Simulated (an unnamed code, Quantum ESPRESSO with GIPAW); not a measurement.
# Shieldings and field gradients in RbH2N

Aim: the magnetic shielding tensor of every site in RbH2N and the field gradients at its nuclei.

Main program and level: Quantum ESPRESSO with GIPAW 8.0dev (patched build); DFT, PBE, plane-wave PAW (pslibrary 1.0.0 recipes), scalar-relativistic, GIPAW; a patched development version of the program.

**1. The starting structure**

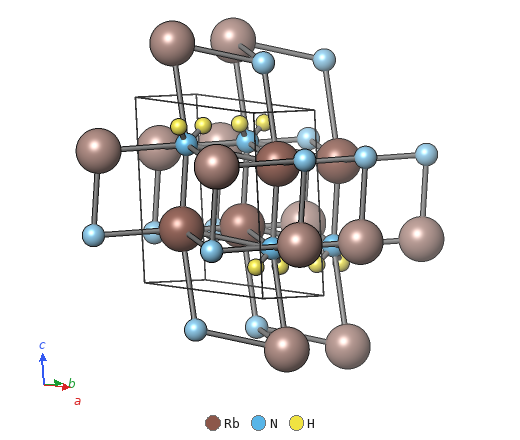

The cell as given, slightly off an axis (rubidium brown, nitrogen blue, hydrogen yellow). 1×2×1 cells are drawn. Some periodic images of atoms are drawn too.

The cell is a computed entry of the Materials Project; it need not be the form that is stable at ambient conditions.

This structure had its atoms relaxed beforehand (DFT, PBE, plane-wave PAW, default files (PAW set soft_2), scalar-relativistic, the unnamed code), starting from the database entry, since shieldings follow bond lengths closely.

**2. Self-consistent run**

GIPAW is a response on top of the ground state, so the wavefunctions come first. Their errors pass straight into the induced current, hence the tight threshold. No empty states are asked for: the response is solved without them. The mesh has a spacing of 0.34 Å⁻¹ at most. The PAW files were made with ld1.x from the pslibrary 1.0.0 recipes, with GIPAW reconstruction switched on.

Input file scf.in:

```
&control
  calculation = 'scf'
  prefix = 'x'
  outdir = './tmp/'
  pseudo_dir = './'
/
&system
  ibrav = 0
  nat = 8
  ntyp = 3
  ecutwfc = 55
  ecutrho = 340
  nbnd = 16
/
&electrons
  conv_thr = 1.0d-10
  mixing_beta = 0.7
  electron_maxstep = 100
/
ATOMIC_SPECIES
  Rb 85.468 Rb.pbe-spn-kjpaw_psl.1.0.0-gipaw.UPF
  N 14.007 N.pbe-n-kjpaw_psl.1.0.0-gipaw.UPF
  H 1.008 H.pbe-kjpaw_psl.1.0.0-gipaw.UPF
CELL_PARAMETERS angstrom
  4.84114822 0.00000000 0.00000000
  0.00000000 3.94726191 0.00000000
  -0.99431757 0.00000000 6.33459268
ATOMIC_POSITIONS crystal
  Rb 0.79330839 0.75000000 0.69669744
  Rb 0.20669161 0.25000000 0.30330256
  N 0.71444066 0.75000000 0.23417173
  N 0.28555934 0.25000000 0.76582827
  H 0.33127543 0.04896486 0.86807488
  H 0.66872457 0.54896486 0.13192512
  H 0.66872457 0.95103514 0.13192512
  H 0.33127543 0.45103514 0.86807488
K_POINTS automatic
  4 5 3 1 1 1
```

On the command line:

```bash
mpirun -np 4 pw.x -nk 4 -in scf.in > scf.out
```

The log of the run:

```text
using ibrav=0 with symmetry is DISCOURAGED, use correct ibrav instead

     bravais-lattice index     =            0
     lattice parameter (alat)  =       9.1484  a.u.
     unit-cell volume          =     816.8826 (a.u.)^3
     number of atoms/cell      =            8
     number of atomic types    =            3
     number of electrons       =        32.00
     number of Kohn-Sham states=           16
     kinetic-energy cutoff     =      55.0000  Ry
     charge density cutoff     =     340.0000  Ry
     scf convergence threshold =      1.0E-10
     mixing beta               =       0.7000
     number of iterations used =            8  plain     mixing
     Exchange-correlation= SLA-PW-PBX-PBC
                           (   1   4   3   4   0   0   0)
[...]
Rb                9.00    85.46800     Rb( 1.00)
     N                 5.00    14.00700     N ( 1.00)
     H                 1.00     1.00800     H ( 1.00)

      4 Sym. Ops., with inversion, found ( 2 have fractional translation)
[...]
number of k points=    18
[...]
Dense  grid:    86489 G-vectors     FFT dimensions: (  54,  48,  72)

     Smooth grid:    45081 G-vectors     FFT dimensions: (  45,  36,  60)

     Check: negative core charge=   -0.000004

     Initial potential from superposition of free atoms

     starting charge      31.9543, renormalised to      32.0000
     Starting wfcs are   28 randomized atomic wfcs

     Self-consistent Calculation

     iteration #  1     ecut=    55.00 Ry     beta= 0.70
     Davidson diagonalization with overlap
     ethr =  1.00E-02,  avg # of iterations =  2.0

     total energy              =    -540.30064889 Ry
     estimated scf accuracy    <       1.77351791 Ry

     iteration #  2     ecut=    55.00 Ry     beta= 0.70
     Davidson diagonalization with overlap
     ethr =  5.54E-03,  avg # of iterations =  4.1

     total energy              =    -540.59122576 Ry
     estimated scf accuracy    <       2.86366970 Ry

     iteration #  3     ecut=    55.00 Ry     beta= 0.70
     Davidson diagonalization with overlap
     ethr =  5.54E-03,  avg # of iterations =  2.4

     total energy              =    -541.11993669 Ry
     estimated scf accuracy    <       0.01569539 Ry

[...]
total energy              =    -541.12751579 Ry
[...]
iteration # 12     ecut=    55.00 Ry     beta= 0.70
     Davidson diagonalization with overlap
     ethr =  3.27E-11,  avg # of iterations =  2.4

     total energy              =    -541.12751579 Ry
     estimated scf accuracy    <          2.2E-10 Ry

     iteration # 13     ecut=    55.00 Ry     beta= 0.70
     Davidson diagonalization with overlap
     ethr =  6.72E-13,  avg # of iterations =  3.6

     End of self-consistent calculation
     [one-electron energies left out]

!    total energy              =    -541.12751579 Ry
     total all-electron energy =    -12148.812375 Ry
     estimated scf accuracy    <          5.9E-11 Ry

     The total energy is the sum of the following terms:
     one-electron contribution =     -39.42858354 Ry
     hartree contribution      =      32.87337062 Ry
     xc contribution           =     -53.19157580 Ry
     ewald contribution        =    -101.32498054 Ry
     one-center paw contrib.   =    -380.05574653 Ry

     convergence has been achieved in  13 iterations
[...]
JOB DONE.
```

It converged in 13 cycles to an estimated accuracy of 6e-11 Ry, on 18 irreducible k-points.

**3. Magnetic response**

A uniform field breaks periodicity, so gipaw.x applies it as a wave of small q and takes the limit. It solves for the first-order states, builds the induced current and gets the field at each nucleus by Biot–Savart; the PAW spheres add what the smooth waves miss near the nuclei. pawproj makes the reconstruction use the PAW data sets' own projectors.

Input file nmr.in:

```
&inputgipaw
  job = 'nmr'
  prefix = 'x'
  tmp_dir = './tmp/'
  restart_mode = 'from_scratch'
  verbosity = 'low'
  q_gipaw = 0.01
  spline_ps = .true.
  conv_threshold = 1.0d-14
  use_nmr_macroscopic_shape = .true.
  pawproj(1) = .true.
  pawproj(2) = .true.
  pawproj(3) = .true.
/
```

On the command line:

```bash
mpirun -np 4 gipaw.x -nk 2 -in nmr.in > nmr.out
```

The log of the run:

```text
[banner, memory and clock lines left out]
[a note of our patched build left out]

     Parallelizing q-star over 1 images

     IMPORTANT: XC functional enforced from input :
     Exchange-correlation= PBE
                           (   1   4   3   4   0   0   0)
     Any further DFT definition will be discarded
     Please, verify this is what you really want

     Check: negative core charge=   -0.000004
[...]
projs nearly linearly dependent: l=0  n1,n2= 1, 2  s=  0.99581283
[...]
projs nearly linearly dependent: l=0  n1,n2= 1, 2  s=  0.99968852
[...]
alpha_pv=     52.0166 eV

     spline_ps is .false., expect some extrapolation errors

     q-space interpolation up to    66.00 Rydberg

     GIPAW job: nmr
     NMR macroscopic correction: yes
             0.6667          0.0000          0.0000
             0.0000          0.6667          0.0000
             0.0000          0.0000          0.6667
[...]
Computing the magnetic susceptibility     isolve=0    ethr=  0.1000E-13
     Starting from scratch
     k-point #    1 of     9      pool #  1
[...]
End of magnetic susceptibility calculation

     f-sum rule (1st term):
           -33.9021          0.0000         -0.0073
             0.0000        -33.9882          0.0000
            -0.0078          0.0000        -33.9415

     f-sum rule (2nd term):
            -0.3264          0.0000          0.0057
             0.0000         -0.2583          0.0000
             0.0057          0.0000         -0.2944

     f-sum rule (should be   -34.2454):
           -34.2285          0.0000         -0.0016
             0.0000        -34.2465          0.0000
            -0.0021          0.0000        -34.2360

[... susceptibilities left out ...]
     Contributions to the NMR chemical shifts: -------------------------------

     Macroscopic shape contribution in ppm:                    7.55
             7.5790         -0.0000          0.0406
            -0.0000          7.4258         -0.0000
             0.0315         -0.0000          7.6523

     Core contribution in ppm:

     Atom  1  Rb  pos: (  0.650215  0.611517  0.911621)  core sigma:        3328.08
     Atom  2  Rb  pos: (  0.144397  0.203839  0.396868)  core sigma:        3328.08
     Atom  3  N   pos: (  0.666344  0.611517  0.306411)  core sigma:         235.78
     Atom  4  N   pos: (  0.128267  0.203839  1.002078)  core sigma:         235.78
     Atom  5  H   pos: (  0.152983  0.039924  1.135867)  core sigma:           0.00
     Atom  6  H   pos: (  0.641629  0.447602  0.172623)  core sigma:           0.00
     Atom  7  H   pos: (  0.641629  0.775433  0.172623)  core sigma:           0.00
     Atom  8  H   pos: (  0.152983  0.367754  1.135867)  core sigma:           0.00

     Bare contribution in ppm:

     Atom  1  Rb  pos: (  0.650215  0.611517  0.911621)  bare sigma:         102.18
[...]
Atom  2  Rb  pos: (  0.144397  0.203839  0.396868)  bare sigma:         102.18
[...]
Atom  3  N   pos: (  0.666344  0.611517  0.306411)  bare sigma:          28.16
[...]
Atom  4  N   pos: (  0.128267  0.203839  1.002078)  bare sigma:          28.16
[...]
Atom  5  H   pos: (  0.152983  0.039924  1.135867)  bare sigma:          24.57
[...]
Atom  6  H   pos: (  0.641629  0.447602  0.172623)  bare sigma:          24.57
[...]
Atom  7  H   pos: (  0.641629  0.775433  0.172623)  bare sigma:          24.57
[...]
Atom  8  H   pos: (  0.152983  0.367754  1.135867)  bare sigma:          24.57
[...]
Diamagnetic contribution in ppm:

     Atom  1  Rb  pos: (  0.650215  0.611517  0.911621)  dia sigma:         -15.99
[...]
Atom  2  Rb  pos: (  0.144397  0.203839  0.396868)  dia sigma:         -15.99
[...]
Atom  3  N   pos: (  0.666344  0.611517  0.306411)  dia sigma:           6.23
[...]
Atom  4  N   pos: (  0.128267  0.203839  1.002078)  dia sigma:           6.23
[...]
Atom  5  H   pos: (  0.152983  0.039924  1.135867)  dia sigma:           1.13
[...]
Atom  6  H   pos: (  0.641629  0.447602  0.172623)  dia sigma:           1.13
[...]
Atom  7  H   pos: (  0.641629  0.775433  0.172623)  dia sigma:           1.13
[...]
Atom  8  H   pos: (  0.152983  0.367754  1.135867)  dia sigma:           1.13
[...]
Paramagnetic contribution in ppm:

     Atom  1  Rb  pos: (  0.650215  0.611517  0.911621)  para sigma:       -1154.56
[...]
Atom  2  Rb  pos: (  0.144397  0.203839  0.396868)  para sigma:       -1154.56
[...]
Atom  3  N   pos: (  0.666344  0.611517  0.306411)  para sigma:         -44.61
[...]
Atom  4  N   pos: (  0.128267  0.203839  1.002078)  para sigma:         -44.61
[...]
Atom  5  H   pos: (  0.152983  0.039924  1.135867)  para sigma:           0.00
[...]
Atom  6  H   pos: (  0.641629  0.447602  0.172623)  para sigma:           0.00
[...]
Atom  7  H   pos: (  0.641629  0.775433  0.172623)  para sigma:           0.00
[...]
Atom  8  H   pos: (  0.152983  0.367754  1.135867)  para sigma:           0.00
[...]
Paramagnetic US occ-occ contribution in ppm:

     Atom  1  Rb  pos: (  0.650215  0.611517  0.911621)  para_oo sigma:          -1.64
[...]
Atom  2  Rb  pos: (  0.144397  0.203839  0.396868)  para_oo sigma:          -1.64
[...]
Atom  3  N   pos: (  0.666344  0.611517  0.306411)  para_oo sigma:          -0.11
[...]
Atom  4  N   pos: (  0.128267  0.203839  1.002078)  para_oo sigma:          -0.11
[...]
Atom  5  H   pos: (  0.152983  0.039924  1.135867)  para_oo sigma:           0.00
[...]
Atom  6  H   pos: (  0.641629  0.447602  0.172623)  para_oo sigma:           0.00
[...]
Atom  7  H   pos: (  0.641629  0.775433  0.172623)  para_oo sigma:           0.00
[...]
Atom  8  H   pos: (  0.152983  0.367754  1.135867)  para_oo sigma:           0.00
[...]
Paramagnetic US L_R Q_R contribution in ppm:

     Atom  1  Rb  pos: (  0.650215  0.611517  0.911621)  para_lq sigma:         722.12
[...]
Atom  2  Rb  pos: (  0.144397  0.203839  0.396868)  para_lq sigma:         722.12
[...]
Atom  3  N   pos: (  0.666344  0.611517  0.306411)  para_lq sigma:         -53.15
[...]
Atom  4  N   pos: (  0.128267  0.203839  1.002078)  para_lq sigma:         -53.15
[...]
Atom  5  H   pos: (  0.152983  0.039924  1.135867)  para_lq sigma:           0.00
[...]
Atom  6  H   pos: (  0.641629  0.447602  0.172623)  para_lq sigma:           0.00
[...]
Atom  7  H   pos: (  0.641629  0.775433  0.172623)  para_lq sigma:           0.00
[...]
Atom  8  H   pos: (  0.152983  0.367754  1.135867)  para_lq sigma:           0.00
[...]
Total NMR chemical shifts in ppm: ---------------------------------------
     (adopting the Simpson convention for anisotropy and asymmetry)-----------

     Atom  1  Rb  pos: (  0.650215  0.611517  0.911621)  Total sigma:        2987.74
          2973.9931          0.0000         -3.8282
             0.0000       2961.1353          0.0000
            -2.3844          0.0000       3028.0864

     Rb      1    anisotropy:     60.79    eta:    0.3129
[...]
Atom  2  Rb  pos: (  0.144397  0.203839  0.396868)  Total sigma:        2987.74
[... its tensor is left out ...]
     Atom  3  N   pos: (  0.666344  0.611517  0.306411)  Total sigma:         179.85
           194.7437          0.0000          4.8560
            -0.0000        167.7042         -0.0000
             2.1747         -0.0000        177.0973

     N       3    anisotropy:     23.35    eta:    0.5600
[...]
Atom  4  N   pos: (  0.128267  0.203839  1.002078)  Total sigma:         179.85
[... its tensor is left out ...]
     Atom  5  H   pos: (  0.152983  0.039924  1.135867)  Total sigma:          33.25
            29.5746         -1.5956          1.3232
            -0.7751         36.1904         -1.6890
             1.4764         -4.6818         33.9957

     H       5    anisotropy:      8.33    eta:    0.4762
[...]
Atom  6  H   pos: (  0.641629  0.447602  0.172623)  Total sigma:          33.25
[... its tensor is left out ...]
     Atom  7  H   pos: (  0.641629  0.775433  0.172623)  Total sigma:          33.25
[... its tensor is left out ...]
     Atom  8  H   pos: (  0.152983  0.367754  1.135867)  Total sigma:          33.25
[... its tensor is left out ...]
```

The f-sum rule is met to 0.017 of 34.2 (0.05 %). Converged shieldings require that this miss be small, but a small miss does not prove them.

From the symmetric part of each tensor, with principal values σ11 ≤ σ22 ≤ σ33: σ_iso is their mean, the span is σ33 − σ11 and the skew 3(σ_iso − σ22)/span. (gipaw.x prints an anisotropy in another convention.)

```csv
site,atom no.,atoms in cell,σ_iso (ppm),span (ppm),skew
Rb,1,2,2980,67,0.63
N,3,2,172.3,27.5,0.38
H,5,4,25.70,9.70,0.46
```

The printed totals hold a macroscopic shape term of 7.6 ppm, which is taken off the shieldings here and below (some reference lines add a sphere's term back, as they say). It is the term of a spherical sample, from the valence susceptibility, a rough estimate, since the susceptibility converges slowly and lacks part of the PAW terms. Differences within the crystal don't depend on it, but shieldings of different compounds can't be compared to better than a few ppm without it.

In this run the largest span among the lighter atoms is that of N (site symmetry m), with principal values 160.3, 168.8 and 187.8 ppm. On H the most shielded direction lies 6° off its short bond to N.

How the isotropic values are made up (ppm). The core part is that of the free atom's core; bare is the current of the smooth valence states; the last two are what the PAW spheres add to the diamagnetic and the paramagnetic current:

```csv
site,core,bare,"reconstruction, dia","reconstruction, para"
Rb,3328.1,102.2,-16.0,-434.1
N,235.8,28.2,6.2,-97.9
H,0.0,24.6,1.1,0.0
```

**4. Quadrupolar couplings**

2H, 14N and 87Rb have a quadrupole moment, which couples to the field gradient and broadens the lines. The gradient is a property of the ground-state density and needs no response; it is taken from a second code that counts the whole PAW charge. C_Q = eQV_zz/h, with Q = 0.00285783 barn for 2H, 0.02044 barn for 14N, 0.1335 barn for 87Rb.

This step: DFT, PBE, plane-wave PAW, default files (PAW set soft_2), scalar-relativistic, field gradients (unnamed code), on the same atoms.

Input file input.yaml:

```yaml
crystal:
  lattice:
    - [4.8411482155, 0.0, 0.0]
    - [0.0, 3.94726191, 0.0]
    - [-0.994317566, 0.0, 6.3345926753]
  atoms:
    - { symbol: Rb, position: [0.793308391, 0.75, 0.6966974443] }
    - { symbol: Rb, position: [0.206691609, 0.25, 0.3033025557] }
    - { symbol: "N", position: [0.714440664, 0.75, 0.23417173] }
    - { symbol: "N", position: [0.285559336, 0.25, 0.76582827] }
    - { symbol: H, position: [0.3312754284, 0.0489648609, 0.8680748801] }
    - { symbol: H, position: [0.6687245716, 0.5489648609, 0.1319251199] }
    - { symbol: H, position: [0.6687245716, 0.9510351391, 0.1319251199] }
    - { symbol: H, position: [0.3312754284, 0.4510351391, 0.8680748801] }
kpoints:
  mp_grid: { grid: [4, 5, 3] }
scf:
  occupations: { method: fixed }
hamiltonian:
  xc: pbe
output:
  forces: false
  stress: false
  efg:
    quadrupole_moments_barn: { Rb: 0.1335, "N": 0.02044, H: 0.00285783 }
```

On the command line:

```bash
dft run input.yaml --threads 4 --pin off --max-ram 8192MiB --backend cpu --events-out ev --progress --plain --runs-dir out
```

The log of the run:

```text
[... set-up, SCF cycles and energies left out ...]
--- PAW observables at the nuclei: V_zz in 10²¹ V/m², potentials from the cell's mean, atoms counted from 1 ---
  atom   1  Rb V_zz =    +0.616685   η = 0.8850   by run symmetry: allowed   C_q = +1.9907 MHz
  atom   2  Rb V_zz =    +0.616685   η = 0.8850   by run symmetry: allowed   C_q = +1.9907 MHz
  atom   3  N  V_zz =    -7.351482   η = 0.7810   by run symmetry: allowed   C_q = -3.6334 MHz
  atom   4  N  V_zz =    -7.351482   η = 0.7810   by run symmetry: allowed   C_q = -3.6334 MHz
  atom   5  H  V_zz =    +3.668639   η = 0.1196   by run symmetry: allowed   C_q = +0.2535 MHz
  atom   6  H  V_zz =    +3.668639   η = 0.1196   by run symmetry: allowed   C_q = +0.2535 MHz
  atom   7  H  V_zz =    +3.668639   η = 0.1196   by run symmetry: allowed   C_q = +0.2535 MHz
  atom   8  H  V_zz =    +3.668639   η = 0.1196   by run symmetry: allowed   C_q = +0.2535 MHz
[the lines on potentials at the nuclei are left out]
```

Run time: 1.1 s. Hardware: 4 threads; peak memory 0.36 GiB; 3.2 s of CPU time.

[end of part 1 of 2]

[Banner, clock, file and message-heading lines were taken out of the pw.x and gipaw.x logs.]

[Logs are printed without paths, hosts, clocks, repeated set-up lines and the standing remarks that a program may print on its own settings, such as how far it seeks lower states.]

[Hosts, paths, dates, database ids (printed as entryN), source tags and the programs' standing remarks are cut or masked in the printed files.]

[Where no reference line passes its bar on scatter, no shift is given, so a measured shift of this compound may stand uncompared.]
